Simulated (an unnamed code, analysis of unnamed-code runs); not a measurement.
# Al_N (0) in a 72-atom cell of AlN (P6_3mc), part 2 of 2

How does the lattice of AlN (P6_3mc) respond to Al_N at charge 0, and which states lie at the filling edge? The model is a cell of 72 host atoms with 1 N taken out and 1 Al put in.

unnamed code; plane-wave PAW DFT, PBE; relaxation and single points of a defect supercell.

So far: The starting structure; Relaxing the atoms, PBE.

## 2. Relaxing the atoms, PBE (continued)

Level of this step: plane-wave PAW DFT, PBE; relaxation of all atoms of a defect supercell; PAW set soft_1 (unnamed code).

The steps of the relaxation:

| step | energy less that of the first step (eV) | largest force component (eV/Å) |
| --- | --- | --- |
| 1 | 0.0000 | 11.8613 |
| 2 | -6.7588 | 4.6798 |
| 3 | -9.8182 | 0.9211 |
| 4 | -10.2312 | 0.7611 |
| 5 | -10.3090 | 0.2527 |
| 6 | -10.3043 | 0.4730 |
| 7 | -10.3605 | 0.2283 |
| 8 | -10.3660 | 0.3389 |
| 9 | -10.3913 | 0.1495 |
| 10 | -10.3969 | 0.0712 |
| 11 | -10.3992 | 0.0364 |
| 12 | -10.4001 | 0.0373 |
| 13 | -10.4018 | 0.0642 |
| 14 | -10.4037 | 0.0923 |
| 15 | -10.4063 | 0.0621 |
| 16 | -10.4083 | 0.0355 |
| 17 | -10.4084 | 0.0268 |
| 18 | -10.4088 | 0.0101 |
| 19 | -10.4088 | 0.0075 |

Relaxation step 6 was tried and not accepted.

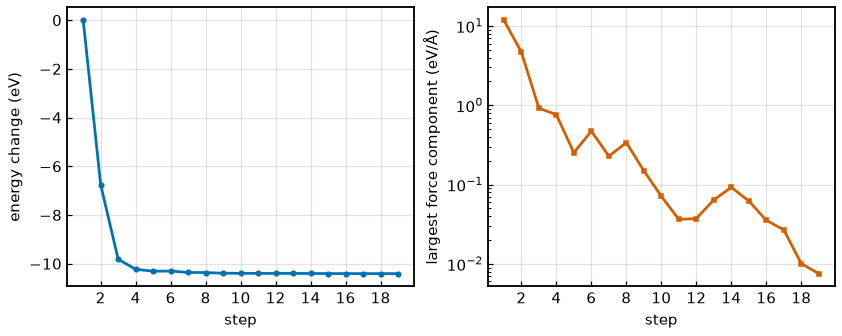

Energy and largest force along the relaxation.

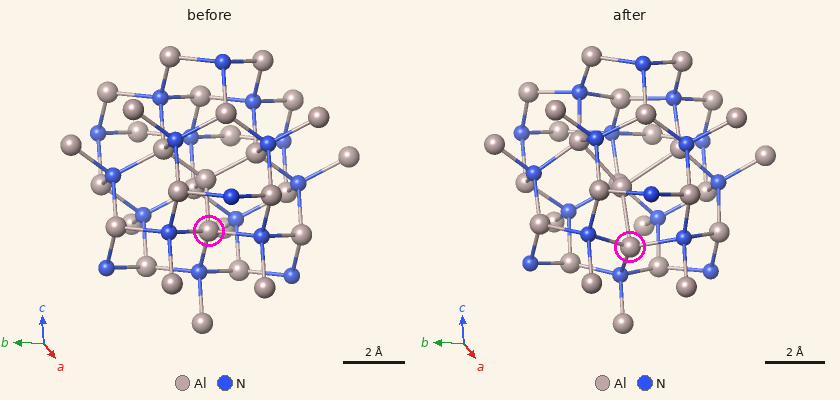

Before and after: the atoms that start within 5 Å of the centre. Al33, which moves most, is ringed if it is among them.

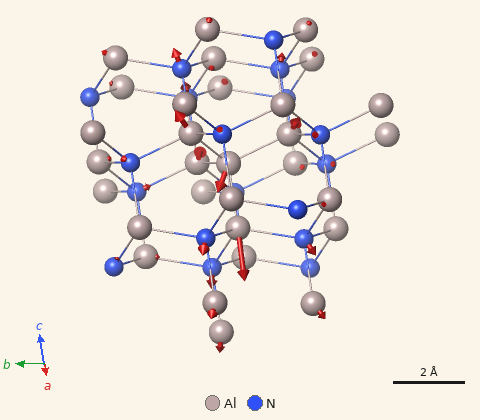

Displacements in the relaxation from the typed sites near the centre, exaggerated, the mean shift taken out; the longest in the cell stands for 0.72 Å.

The atoms that moved most (Å, from the sites as typed, ahead of the random displacement, the mean shift of all atoms taken out):

| atom | dx | dy | dz | length |
| --- | --- | --- | --- | --- |
| Al33 | -0.012 | 0.008 | -0.719 | 0.719 |
| Al35 | -0.058 | 0.165 | -0.333 | 0.376 |
| Al58 | 0.275 | -0.065 | 0.240 | 0.371 |
| Al34 | -0.249 | 0.129 | 0.214 | 0.353 |
| Al26 | 0.138 | -0.123 | 0.191 | 0.266 |
| N36 | -0.114 | 0.058 | -0.214 | 0.249 |
| N40 | -0.096 | 0.053 | 0.208 | 0.236 |
| N60 | 0.096 | 0.037 | -0.197 | 0.222 |

The largest force component ends at 0.0075 eV/Å, within the tolerance of 0.01 eV/Å. The energy fell by 10.41 eV, counted from the randomly displaced start.

Neighbours of Al35 at the end:

| atom | distance (Å) |
| --- | --- |
| Al34 | 2.267 |
| Al33 | 2.306 |
| Al58 | 2.328 |
| Al26 | 2.383 |
| N67 | 2.935 |
| N36 | 2.995 |
| N60 | 3.031 |
| N43 | 3.065 |

## 3. Single point

Defect states can disperse in a cell of this size, so the energy is taken again at a 2×2×2 shifted mesh, on the relaxed structure. This run also reports how far each state near the gap is spread.

The sampling is now a 2×2×2 shifted mesh.

Input file q0.point/input.yaml:

```yaml
crystal:
  checkpoint: "../q0.relax_smeared.run"
  host: checkpoint
basis:
  ecutwfc: 420
  xc_grid: 2
hamiltonian:
  xc: pbe
  pseudopotentials: { kind: paw, paw: { folder: soft_1 } }
kpoints:
  mp_grid: { grid: [2, 2, 2], shift: [0.5, 0.5, 0.5] }
scf:
  occupations: { method: fermi_dirac, width: 0.01 }
  max_iter: 60
output:
  forces: true
  eigenvalues: true
  charged_corrections:
    epsilon: [4.49, 4.49, 4.72]
    static_epsilon: [8.15, 8.15, 9.65]
    defect_position: [0.555556, 0.444444, 0.440382]
  eigenstates: { localisation: true }
  populations: true
  band_densities: [{ bands: [v1, v1] }, { bands: [c1, c1] }]
  write_density: true
  write_potential: true
  volumetric_format: npy
  elf: true
checkpoint:
  read: "../q0.relax_smeared.run"
  write: "../q0.point.run"
  compress: false
  write_wavefunctions: false
  write_every: 100000
```

The run is started by

```sh
dft run input.yaml --threads 4 --pin off --max-ram 7536MiB --backend cpu --events-out ev --progress --plain --runs-dir out
```

Numbers of over 12 decimals in the logs are rounded to 6 here.

What it wrote:

```text
[...]
crystal.checkpoint: the structure is that of <dir>, a `relax` run, at its step 19: its result, under pbe at a charge of 0 e; 72 atoms read, 0 with a starting moment; crystal.structure_sha256 for this input is
[...]
Crystal: 72 atoms, lattice volume = 766.132 Å³
Basis set: ecut = 420 eV, 14913 PW (Γ), exchange–correlation on 128×128×144 points (8 copies of the dense FFT grid, shifted against one another)
Bands: 215, of which v1, the nominal top of the filled ones, is band 143 counted from 1 (142 counted from 0)
Symmetry: 1 space group operations
[...]
k-points: 4 of 8 (time reversal used)
[...]
Stability of the state it starts from, as read at its close in the unpolarized treatment: not read negative (Ritz values of 1 − χ₀K, real part plus size of imaginary part, from 1.2 to 3.3, by its mixing steps under no symmetry)
[...]
iter 1 solved again at ethr=9.32e-5 eV; its pass at ethr=3.10e-3 eV (dr2=2.67e-1 eV) is discarded
[...]
SCF iter   9: F=-33415.238361 eV  HF=-33415.238361 eV  |F-HF|=4.18e-9  |Δ(HF+E_count)|=   1.68e-8  Δρ=1.11e-6  dr2=1.08e-8  ethr=3.50e-11  ⟨swp⟩=12.0  Hψ=4653  notcnv=0
SCF 1 converged in 9 iterations: F = -33415.238361 eV  dr2 = 1.08e-8
[...]
SCF converged after 9 iterations
Free energy (F): -33415.238361 eV
[...]
Internal energy: -33415.236774 eV  (E = F + TS)
E sigma→0 (E₀):  -33415.237567 eV
Entropy (-TS):   -0.001587 eV (-0.022 meV/atom)
Fermi energy:    9.611945 eV
[...]
--- Forces (eV/Å), atoms counted from 1 ---
  atom   1  Al     0.00516357     0.01539928     0.15434040
  atom   2  Al     0.05274599    -0.03146414     0.03409923
  atom   3  N      0.02293449    -0.09494481    -0.02125471
  [... 7 atoms left out ...]
  atom  11  N      0.13048125     0.00352455    -0.10064227
  [... 14 atoms left out ...]
  atom  26  Al    -0.13166877    -0.01352197     0.01619859
  atom  27  N      0.02114324     0.09132827    -0.06092711
  [... 5 atoms left out ...]
  atom  33  Al    -0.00645025     0.01139273     0.06477651
  atom  34  Al    -0.20616346     0.06121224     0.13443256
  atom  35  Al     0.06229335    -0.04413400    -0.15674079
  [... 1 atom left out ...]
  atom  37  Al     0.03982373    -0.02132538     0.06900233
  [... 20 atoms left out ...]
  atom  58  Al    -0.01766531     0.11005060     0.02785981
  [... 8 atoms left out ...]
  atom  67  N      0.10710157     0.04613469    -0.03371191
  [... 5 atoms left out ...]
  max |Σ_I F_I| component: 4.78e-5 eV/Å
--- Band table (eV) ---
[...]
[... further k-points left out ...]
--- Löwdin populations: 72 sites ---
  site symbol       q [e]
     0     Al      1.9227
     1     Al      1.9171
     2      N      5.9635
  [... 7 atoms left out ...]
    10      N      6.0057
  [... 14 atoms left out ...]
    25     Al      2.1018
    26      N      6.0148
  [... 5 atoms left out ...]
    32     Al      2.1310
    33     Al      2.2185
    34     Al      3.3126
  [... 1 atom left out ...]
    36     Al      1.9252
  [... 20 atoms left out ...]
    57     Al      2.1319
  [... 8 atoms left out ...]
    66      N      5.9450
  [... 5 atoms left out ...]
  spilling = 0.007903 (of n_electrons = 286.000000)
--- Band densities, each state counted as filled ---
  window                                       electrons  max residual (eV)  cut levels
  bands: [v1, v1]                               2.000000             1.5e-9           0
  bands: [c1, c1]                               2.000000             9.5e-5           0
```

Run time: 50 s. Hardware: 4 threads of Arm Neoverse V1, shared host; peak memory 3.1 GiB; 3.3 min of CPU time.

In the SCF lines HF is the Harris–Foulkes energy and dr2 the Hartree energy of the density residual, in eV; the loop may stop once dr2 is under the threshold and the program's other checks hold. Hψ counts applications of the Hamiltonian.

Under PBE at a 2×2×2 shifted mesh the largest force component on this structure is 0.23 eV/Å, so it isn't at rest in these settings.

From eigenstates.tsv, first k-point; energies on the run's zero. The participation number counts the atoms that a state is spread over, of 72; bands count from 0.

| spin | band | energy (eV) | occupation | participation | largest share on | share |
| --- | --- | --- | --- | --- | --- | --- |
| both | 137 | 6.613 | 2.00 | 35.4 | N39 | 0.06 |
| both | 138 | 6.691 | 2.00 | 37.3 | N36 | 0.06 |
| both | 139 | 6.736 | 2.00 | 38.4 | N36 | 0.06 |
| both | 140 | 6.770 | 2.00 | 36.2 | Al35 | 0.09 |
| both | 141 | 9.396 | 2.00 | 8.3 | Al35 | 0.29 |
| both | 142 | 9.563 | 1.99 | 7.5 | Al35 | 0.30 |
| both | 143 | 9.655 | 0.03 | 7.3 | Al35 | 0.31 |
| both | 144 | 11.997 | 0.00 | 40.9 | Al34 | 0.08 |
| both | 145 | 12.098 | 0.00 | 58.4 | Al35 | 0.05 |
| both | 146 | 12.203 | 0.00 | 45.1 | Al58 | 0.08 |
| both | 147 | 12.331 | 0.00 | 55.6 | Al58 | 0.04 |

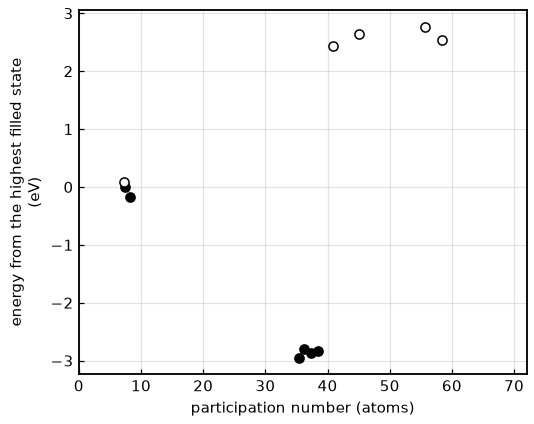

States next to the filling edge at the first k-point: energy against spread. Filled marks are occupied, open marks empty.

Under PBE at the first k-point of a 2×2×2 shifted mesh, the highest filled state is spread over 7 of 72 atoms, and the lowest empty one, 0.09 eV above it, is spread over 7 of 72 atoms.

Löwdin populations of the atoms near the centre, and their excess over far atoms of the same element, which can also hold differences between inequivalent host sites (the log counts sites from 0):

| atom | distance from the centre (Å) | electrons | excess |
| --- | --- | --- | --- |
| Al35 | 0.37 | 3.313 | 1.390 |
| Al26 | 2.09 | 2.102 | 0.179 |
| Al58 | 2.18 | 2.132 | 0.209 |
| Al34 | 2.24 | 2.219 | 0.295 |
| Al33 | 2.63 | 2.131 | 0.208 |
| N67 | 3.02 | 5.945 | -0.071 |
| Al37 | 3.04 | 1.925 | 0.002 |
| N3 | 3.06 | 5.964 | -0.053 |

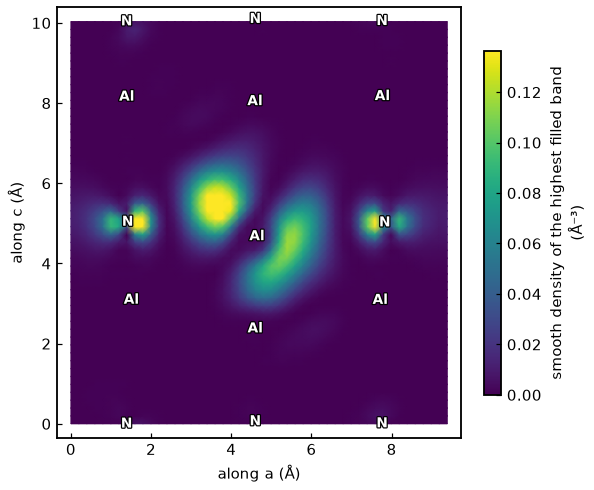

Smooth density of the highest filled band in the ac plane at fractional y = 0.444, through the centre, with atoms of Al and N within 0.45 Å of it.

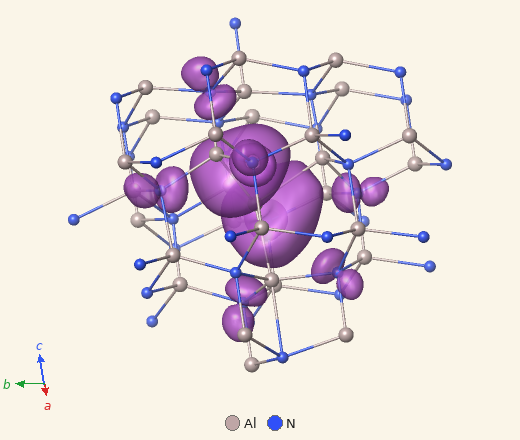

Surface of smooth density of the highest filled band = 0.016 Å⁻³, which holds about 70 % of the integral of its size. Atoms within 5.5 Å of the centre are drawn.

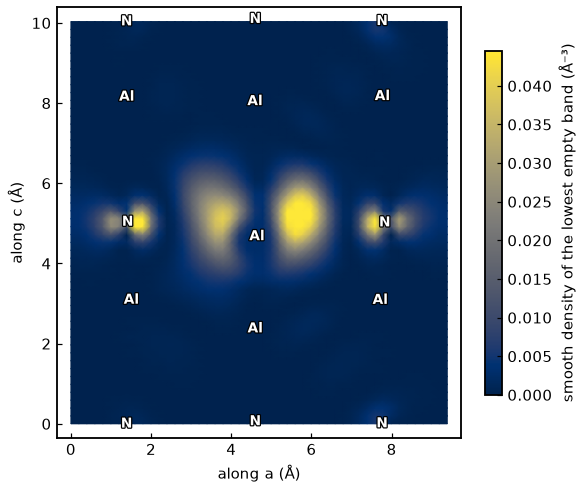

Smooth density of the lowest empty band in the ac plane at fractional y = 0.444, through the centre, with atoms of Al and N within 0.45 Å of it.

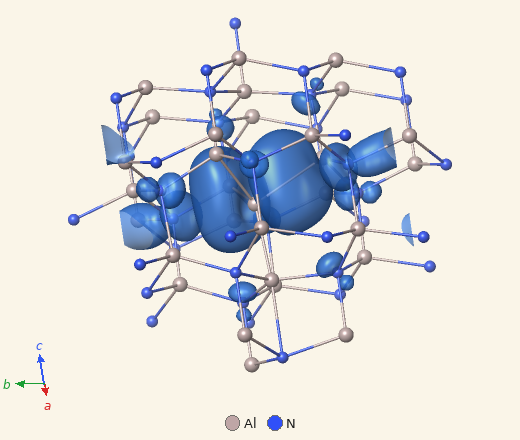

Surface of smooth density of the lowest empty band = 0.017 Å⁻³, which holds about 70 % of the integral of its size. Atoms within 5.5 Å of the centre are drawn.

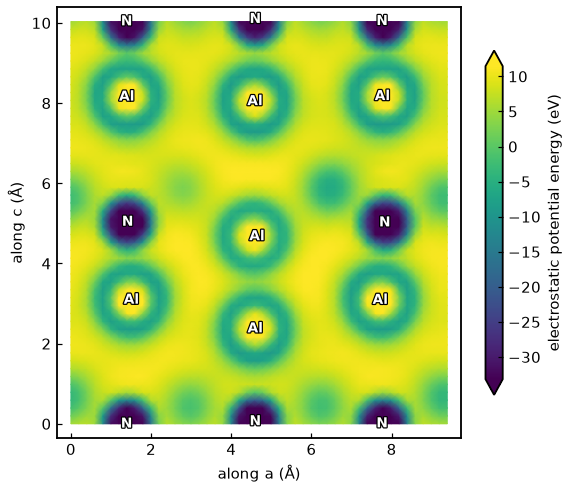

Electrostatic potential energy in the ac plane at fractional y = 0.444, through the centre, with atoms of Al and N within 0.45 Å of it. With pseudopotentials it is smooth inside the atoms' cores, unlike the true potential.

From the caveats of place-levels on the PBE run of this state at a 2×2×2 shifted mesh, each cut to its opening words:

- charge 0: the far atoms show a dipole or second moment of the defect's charge, for which the correction takes or leaves out 0.095 eV: further moments aren't read, and [...]
- charge 0: its displacements don't fall off away from the defect: farther atoms stand 0.052 Å off the host's places

## 4. What came out

```yaml
charge: 0
total_moment: none, the run has no spin polarisation
energy_over_the_lowest_state_of_this_charge_uncorrected: 0.37 eV
energy_gained_in_the_first_finished_relaxation_of_this_state_as_set_up: 10.41 eV, from the randomly displaced start
largest_displacement_from_the_ideal_sites: 0.72 Å
neighbours_of_al35: Al 2.27, Al 2.31, Al 2.33, Al 2.38, N 2.93, N 3.00, N 3.03 Å
move_of_al35_off_its_site: 0.38 Å
highest_filled_state_at_the_first_k_point: spread over 7 of 72 atoms
lowest_empty_state_at_the_first_k_point: 0.09 eV above it, spread over 7 of 72 atoms
```

**Reading.** At charge 0 the cell relaxes by 10.41 eV from its start (a figure that depends in part on that start) in its first finished relaxation; after the last one (PBE) atoms stand up to 0.72 Å from the ideal sites; at the first k-point the highest filled state is spread over 7 of 72 atoms and the lowest empty one lies 0.09 eV above it. place-levels (PBE) holds charge 0 at 2 μB (lowest) and 0 μB (0.37 eV over the lowest), and puts (0/−1) at 3.17 eV above the valence top, with a gap of 4.02 eV. Another run of this charge, with another spin or start, lies 0.37 eV lower under PBE at a 2×2×2 shifted mesh, so this is not the ground state. The energy fell by 10.409 eV from the randomly displaced start; against the sites as typed, Al33 ends farthest off, by 0.72 Å, once the mean shift is taken out. Keep in mind: PBE makes the gap too small and tends to spread out bound carriers; force components of up to 0.23 eV/Å remain in a run at the final settings.

[Logs are printed without paths, hosts, clocks, repeated set-up lines and the standing remarks that a program may print on its own settings, such as how far it seeks lower states.]

[Hosts, paths, dates, database ids (printed as entryN), source tags and the programs' standing remarks are cut or masked in the printed files.]

[A defect's name tells the site on which it was built; relaxed atoms can leave that site.]

[For some hosts the program warned that the k-mesh of the response run may be too coarse for force constants and the static dielectric constant; such warnings are not shown here.]
